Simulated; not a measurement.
# Monte Carlo for the magnet GdOCl

GdOCl, tetragonal, space group P4/nmm (No. 129), a = 3.943 Å and c = 6.718 Å. Exchange couplings were computed with LDA+U (a plane-wave cutoff of 420 eV and 6 × 6 × 2 k-points for the magnetic cell of 12 atoms), with U = 7.8 eV on Gd f, in the antiferromagnetic state. A classical Heisenberg model with these couplings (pairs out to 6.7 Å, 512 spins in a periodic cell) was then sampled by Monte Carlo. The order parameter is 1 when all spins follow the pattern of the state that the couplings come from.

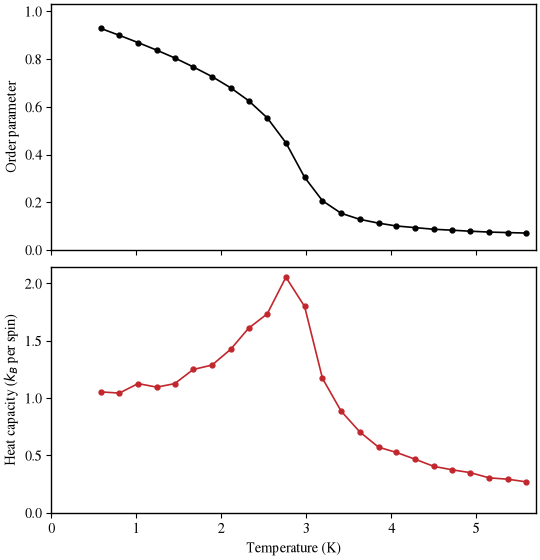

## Exercises

1. At what temperature does the order melt in this model?
2. Mean-field theory with the same couplings gives 5 K. How far is that from the simulation, and why?

## Answers

1. The heat capacity is highest at 3 K, and the order parameter falls through one half at 3 K.
2. It lies 76 % above the peak. Mean-field theory leaves out fluctuations; the small cell also moves the peak down by a few per cent.

Whether the real crystal orders in this way isn't compared here. The cell is a computed one from the Materials Project, not a measured one.

Measured cost: 3.6 min on 4 threads of AMD EPYC 7B13 (Zen 3), shared host (SCF, exchange couplings and bands, from a saved state, LDA+U, spin-polarised, GdClO, 12 atoms, k-mesh 6×6×2, cutoff 420 eV). The earlier runs whose files it reads are not counted.
